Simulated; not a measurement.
Single-point calculation, with input and output: Al$_{3}$O

System: Al$_{3}$O (slab, 4 atoms in the cell).
Method: DFT, LDA, plane waves, PAW, no spin polarisation.

The structure derives from an entry of the Crystallography Open Database. Figures and captions count atoms from 1; the log counts them from 0 in places.

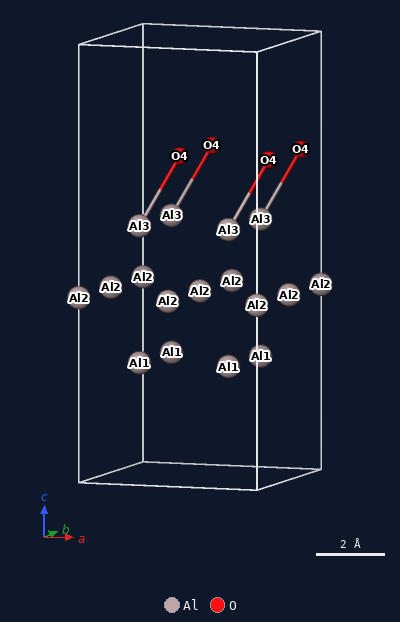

Fig. 1: The structure (ball-and-stick view of the 2 × 2 repeat of the cell, with the vacuum cut short, seen slightly off an axis; atoms are numbered from 1 in the order of the input).

**The input**
```yaml
crystal:
  lattice:
    - [2.8168432364, 0.0, 0.0]
    - [0.0, 2.8168432364, 0.0]
    - [0.0, 0.0, 21.1042970937]
  atoms:
    - { symbol: Al, position: [0.5, 0.5, 0.1895348602] }
    - { symbol: Al, position: [0.0, 0.0, 0.2867549192] }
    - { symbol: Al, position: [0.5, 0.5, 0.3840117042] }
    - { symbol: O, position: [0.8333333333, 0.8333333333, 0.4802006458] }
basis:
  ecutwfc: 420
kpoints:
  mp_grid: { grid: [9, 9, 1] }
hamiltonian:
  xc: lda
scf:
  occupations: { method: gaussian, width: 0.1 }
  convergence: { dr2_threshold: 1.0e-06 }
output:
  forces: true
  eigenvalues: true
efield:
  axis: 3
  dipole_correction: true
  ramp_width: 0.04
```

Hardware: 1 thread of Arm Neoverse V2, 24 GiB of memory available, shared host.

Command:
```bash
dft run input.yaml --threads 1 --pin off --max-ram 3072MiB --backend cpu --events-out ev --progress --plain --runs-dir out
```

**Log**
```
Warning: scf.convergence.dr2_threshold = 1e-6 eV is looser than this run's default, which is 1e-7 eV or tighter. The error in the forces grows as the threshold's square root, so leave the key out unless less accurate forces are enough
Engine: dft, aarch64-unknown-linux-gnu
Pseudopotentials: kind: paw
Pseudopotential: Al, paw, valence charge 3, recommended cutoff 420 eV (normal), Al.paw
Pseudopotential: O, paw, valence charge 6, recommended cutoff 420 eV (normal), O.paw
Functional definition: SPW92
  exchange = slater_x
  correlation = pw_c
Crystal: 4 atoms, lattice volume = 167.454 Å³
Basis set: ecut = 420 eV, 3339 PW (Γ)
Bands: 12, of which v1, the nominal top of the filled ones, is band 8 counted from 1 (7 counted from 0)
Symmetry: 2 space group operations
Space group: Cm (ITA 8), of the structure as read, at distance tolerance 5.5e-5 Å
k-points: 25 of 81 (time reversal used)
Non-local potential: Al, projectors of the file, l = 0: 2, l = 1: 2, l = 2: 1
Non-local potential: O, projectors of the file, l = 0: 2, l = 1: 2, l = 2: 1
PAW form: soft (Blöchl's): semilocal exchange-correlation on the pseudo side does not see the compensation charge
PAW frozen core: Al, regenerated for the run's functional, and the local potential with it (the file was generated under x = pbe(κ = 0.804, μ = 0.2195149727645171), c = pbe(β = 0.06672455060314922))
PAW frozen core: O, regenerated for the run's functional, and the local potential with it (the file was generated under x = pbe(κ = 0.804, μ = 0.2195149727645171), c = pbe(β = 0.06672455060314922))
PAW one-centre angular grid: Al, 110 points (default); XC on 64 Gauss nodes
PAW one-centre angular grid: O, 110 points (default); XC on 64 Gauss nodes
Initial density: superposition of atomic densities (neutral atoms: chi_scale 0, normalization atom), corrected by the library's trained network
Initial wavefunctions: pseudopotential atomic-orbital guess
Functional: x = slater, c = lda
SCF iter   1: F=—  HF=-2088.742457 eV  |F-HF|=—  |Δ(HF+E_count)|=         —  Δρ=5.95e-3  dr2=9.47e-2  ethr=1.77e-3  p=-0.218 e·Å  D=-2.35e-1 V/Å  ΔV_dip=4.96 eV  dr2_dipole=2.40e-2  V_vac-E_F(+/−)=9.11/4.14 eV  ⟨swp⟩=8.3  Hψ=2639  notcnv=0
efield: sawtooth ramp at fractional position 0.8149 (placed from the atoms, in the widest stretch of the axis that holds none; the zero of the levels goes with the place), width 0.0400; the density the first Hamiltonian is built on has a dipole p = -0.218 e·Å; the dipole correction subtracts the counter field D = -2.35e-1 V/Å, which shifts the + side's vacuum level by +4.96 eV against the − side's; the planar-averaged density in the ramp window peaks in size at 3.8e-5 e/Å³
preconditioner: auto → LDOS  [metal: Δε(μ)=0.065 eV  Ē_g=7.176 eV  σ=0.100 eV  W_gap=0.35  n_scr=12 (ndim 8)  ℏωp=11.1 eV  f_vac=0.529  D(μ)=3.34/eV (n_scr^D=12)  β→1.0]
SCF iter   2: F=—  HF=-2088.733013 eV  |F-HF|=—  |Δ(HF+E_count)|=   9.44e-3  Δρ=2.76e-3  dr2=9.88e-3  ethr=6.32e-4  p=-0.210 e·Å  D=-2.27e-1 V/Å  ΔV_dip=4.79 eV  dr2_dipole=4.91e-4  V_vac-E_F(+/−)=9.21/4.42 eV  ⟨swp⟩=2.8  Hψ=752  notcnv=0  defer=1
SCF iter   3: F=—  HF=-2088.731821 eV  |F-HF|=—  |Δ(HF+E_count)|=   1.19e-3  Δρ=1.44e-3  dr2=6.85e-3  ethr=6.59e-5  p=-0.216 e·Å  D=-2.34e-1 V/Å  ΔV_dip=4.93 eV  dr2_dipole=1.93e-3  V_vac-E_F(+/−)=9.25/4.32 eV  ⟨swp⟩=2.3  Hψ=458  notcnv=0  defer=1
SCF iter   4: F=—  HF=-2088.731703 eV  |F-HF|=—  |Δ(HF+E_count)|=   1.18e-4  Δρ=5.32e-4  dr2=7.06e-4  ethr=4.57e-5  p=-0.218 e·Å  D=-2.35e-1 V/Å  ΔV_dip=4.97 eV  dr2_dipole=1.48e-4  V_vac-E_F(+/−)=9.28/4.31 eV  ⟨swp⟩=1.0  Hψ=299  notcnv=0  defer=1
SCF iter   5: F=—  HF=-2088.731618 eV  |F-HF|=—  |Δ(HF+E_count)|=   8.52e-5  Δρ=1.47e-4  dr2=4.54e-5  ethr=4.70e-6  p=-0.218 e·Å  D=-2.35e-1 V/Å  ΔV_dip=4.97 eV  dr2_dipole=3.68e-6  V_vac-E_F(+/−)=9.29/4.32 eV  ⟨swp⟩=2.4  Hψ=495  notcnv=0  defer=1
SCF iter   6: F=—  HF=-2088.731622 eV  |F-HF|=—  |Δ(HF+E_count)|=   4.54e-6  Δρ=2.47e-5  dr2=1.84e-6  ethr=3.03e-7  p=-0.218 e·Å  D=-2.35e-1 V/Å  ΔV_dip=4.97 eV  dr2_dipole=1.73e-9  V_vac-E_F(+/−)=9.30/4.33 eV  ⟨swp⟩=2.5  Hψ=508  notcnv=0  defer=1
SCF iter   7: F=-2088.731625 eV  HF=-2088.731625 eV  |F-HF|=2.46e-7  |Δ(HF+E_count)|=   2.59e-6  Δρ=1.33e-5  dr2=3.46e-7  ethr=6.67e-9  p=-0.218 e·Å  D=-2.35e-1 V/Å  ΔV_dip=4.97 eV  dr2_dipole=3.04e-8  V_vac-E_F(+/−)=9.30/4.33 eV  ⟨swp⟩=9.7  Hψ=1918  notcnv=0
SCF 1 converged in 7 iterations: F = -2088.731625 eV  dr2 = 3.46e-7
  greatest PAW one-centre occupation: 0.882 electrons in one spin orbital (limit 2), on the O atom at site 3 (counted from 0), in its partial waves of l = 0
```

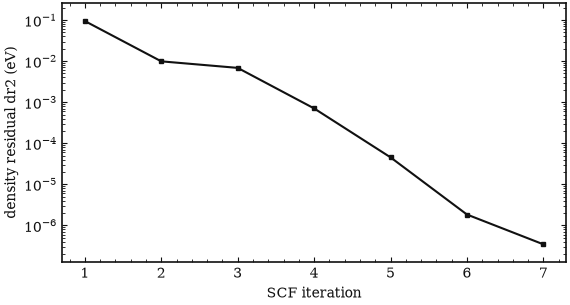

Fig. 2: Convergence of the self-consistent field: density residual dr2 against the SCF iteration. The residual falls at every step.

```
SCF converged after 7 iterations
Free energy (F): -2088.731625 eV
Harris-Foulkes:  -2088.731625 eV  (|F-HF|=2.46e-7)
Internal energy: -2088.714793 eV  (E = F + TS)
E sigma→0 (E₀):  -2088.723209 eV
Entropy (-TS):   -0.016832 eV (-4.208 meV/atom)
Fermi energy:    -2.027426 eV
Dipole field:    D = -0.235229 V/Å  (p = -0.217684 e·Å, saw-weighted, corrected)
Work function:   Φ+ = 9.2961 eV   Φ− = 4.3317 eV
Levels:          The Fermi level and band energies are counted from a zero that moves with the ramp; work functions are not
--- Per-component energies (eV) ---
  E_band       = -103.278877
  E_kinetic    = 227.785362
  E_local      = -3712.763595  (includes V_loc(G=0)·N_el)
  E_nonlocal   = 82.842399
  E_hartree    = 1757.498291
  E_xc         = -184.197405
  E_vxc        = -172.901821  (∫ρ·V_xc dr)
  E_paw        = -1473.967851  (= ΣΔE_a)
  E_vpaw       = -45.486009  (= ΣTr[D̂ρ^β])
  E_aug_tail   = 0.002199  (compensation charges beyond the density's cutoff)
  E_efield     = 0.025603  (sawtooth field / dipole correction)
  E_vefield    = 2.231012  (∫n·V_field dr)
  E_ewald      = 1213.796133
  E_core_change = 0.264071  (= ΣΔE_core)
  E_smearing   = -0.016832  (= −TS)
  E_closure    = 0.000000  (closes the sum)
  Σ components = -2088.731625   (vs F -2088.731625, Δ=0.00e0)
--- Forces (eV/Å), atoms counted from 1 ---
  atom   1  Al    -0.01150408    -0.01150408    -0.15867345
  atom   2  Al     0.03316140     0.03316140     0.22999507
  atom   3  Al     0.50746153     0.50746153     3.52898932
  atom   4  O     -0.52913474    -0.52913474    -3.59944966
  max |Σ_I F_I| component: 8.61e-4 eV/Å
--- Band table (eV; the first three rows and the last of 25) ---
  k-point 0: bands = ["-17.8442", "-12.5935", "-10.2696", "-6.8654", "-4.2625", "-1.9003", "-1.8849", "-1.7547", "1.0677", "2.7466", "4.0210", "4.2796"]
  k-point 1: bands = ["-17.7887", "-12.3664", "-10.0487", "-6.6608", "-4.1204", "-2.2951", "-1.8605", "-1.5672", "1.1434", "1.3759", "2.9741", "3.3853"]
  k-point 2: bands = ["-17.6438", "-11.6872", "-9.3893", "-6.0663", "-3.7485", "-3.0851", "-1.8262", "-1.7842", "-1.1324", "0.4395", "1.9314", "3.5157"]
  k-point 24: bands = ["-16.9477", "-5.5701", "-4.2602", "-4.0209", "-3.7587", "-3.2166", "-2.8230", "-2.5855", "-1.7974", "-1.2908", "-0.3487", "0.2853"]
```

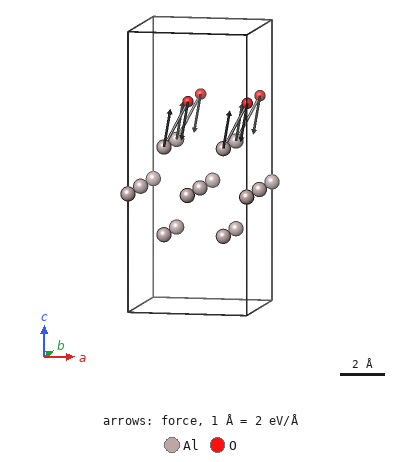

Fig. 3: Forces on the atoms as black arrows (ball-and-stick view of the 2 × 2 repeat of the cell, with the vacuum cut short, seen slightly off an axis); the smallest are left out. The largest act on O4 (3.68 eV/Å); Al3 (3.60 eV/Å). Atoms are counted from 1 in the order of the input and aren't labelled in the picture. The geometry is not a stationary point of this energy.

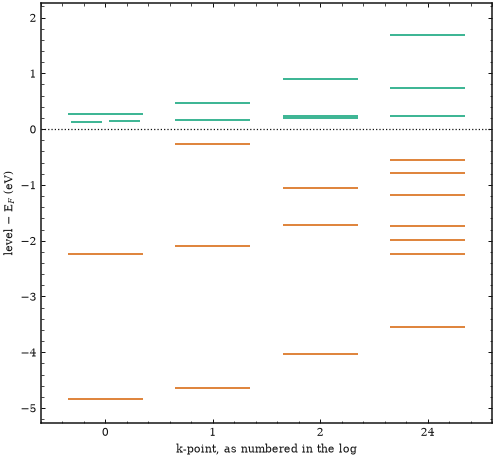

Fig. 4: Kohn–Sham levels near the Fermi level (dotted) at the few k-points that the log prints; levels within 0.02 eV of each other stand side by side. The system is metallic on the full mesh.

**Results in brief**

| quantity | value |
| --- | --- |
| outcome | converged |
| electrons treated | 15 |
| free energy | −2088.7316 eV |
| Fermi energy | −2.027 eV |
| gap on the k-point mesh | none (metallic) |
| largest force (length of the vector) | 3.676 eV/Å |
| wall time | 4.2 s |
| peak memory | 0.31 GiB |

**Notes**

Settings noted for this run: scf.convergence.dr2_threshold set to 1e-06. Warnings of the run: the SCF threshold is loose for the printed forces. The cell holds an odd number of electrons but the run has no spin polarisation.
